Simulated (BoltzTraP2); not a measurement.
# GaP: Seebeck coefficient across the gap

GaP in the trigonal space group R3̄m, with a = 3.795 Å and c = 18.893 Å. Bands from the unnamed code with LDA, interpolated and summed by BoltzTraP2 with a constant relaxation time.

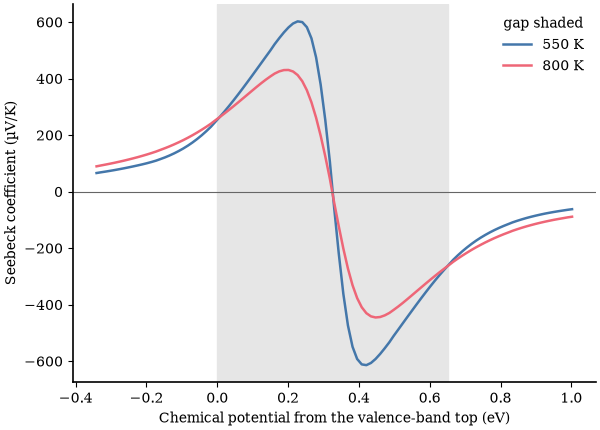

At 550 K S reaches 602 µV/K on the hole side of the gap and −614 µV/K on the electron side. It passes through zero at 0.33 eV, where the parts of holes and electrons cancel, close to the middle of the gap. The rule of Goldsmid and Sharp, E_g ≈ 2e|S|T at the largest |S|, gives 0.68 eV; the gap of these bands is 0.65 eV. LDA tends to make gaps too small, and the peaks with them. GaP normally takes another structure (F4̄3m).

Unless a measurement is named, the values are calculated.

Wall times in the study that this comes from, which may hold more runs than are used here (LDA, GaP, 4 atoms), all on 2 threads of Intel Xeon 6975P-C (Granite Rapids), shared host:

| program | run | k-mesh | cutoff | dense mesh | wall time |
| --- | --- | --- | --- | --- | --- |
| unnamed code | cell relaxation | 9×9×9 | 420 eV | – | 4.6 s |
| unnamed code | SCF, dense-mesh levels and bands, from a saved state | 9×9×9 | 420 eV | 18×18×18 | 12 s |
| BoltzTraP2 | BoltzTraP2 interpolation and integration | – | – | 18×18×18 | 6 s |
